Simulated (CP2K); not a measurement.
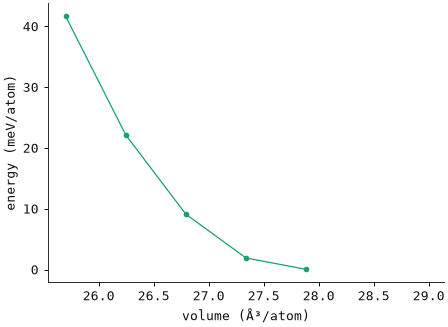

The picture above shows the energy against volume for LaP, space group Fm-3m (No. 225).

Starting cell:
```cif
data_structure
_symmetry_space_group_name_H-M 'P 1'
_symmetry_Int_Tables_number 1
_cell_length_a 4.2603
_cell_length_b 4.2603
_cell_length_c 4.2603
_cell_angle_alpha 60.000
_cell_angle_beta 60.000
_cell_angle_gamma 60.000
_cell_volume 54.68
loop_
_atom_site_label
_atom_site_type_symbol
_atom_site_fract_x
_atom_site_fract_y
_atom_site_fract_z
_atom_site_occupancy
La1 La 0.00000 0.00000 0.00000 1
P1 P 0.50000 0.50000 0.50000 1
```

Method: DFT in Gaussian orbitals with a plane-wave density, no spin polarisation; energies at scaled volumes of the given cell, shape and fractions fixed, counted from the fit's minimum, third-order Birch-Murnaghan fit (CP2K 2026.2). Level: PBE.

- k mesh: 8×8×8
- occupations: Fermi–Dirac
- smearing width: 0.05 eV
- potentials: GTH PBE with UZH TZVP basis
- density cutoff: 6123 eV
- program settings: ngrids 4, basis sets La TZVP-MOLOPT-SR-GTH-q11, basis sets P TZVP-MOLOPT-PBE-GTH-q5, cutoff ry 450 Ry, rel cutoff ry 60 Ry

The points at volume 28.43 Å³/atom and 28.98 Å³/atom are left out of the plot. What values does the calculation give there?

| volume (Å³/atom) | energy (meV/atom) |
| --- | --- |
| 28.43 | 3.00 |
| 28.98 | 10.36 |

The PBE equation of state behind this (2 atoms in its input) took 12 min of wall time on one thread of Arm Neoverse V1. The host was shared, so the time is rough.
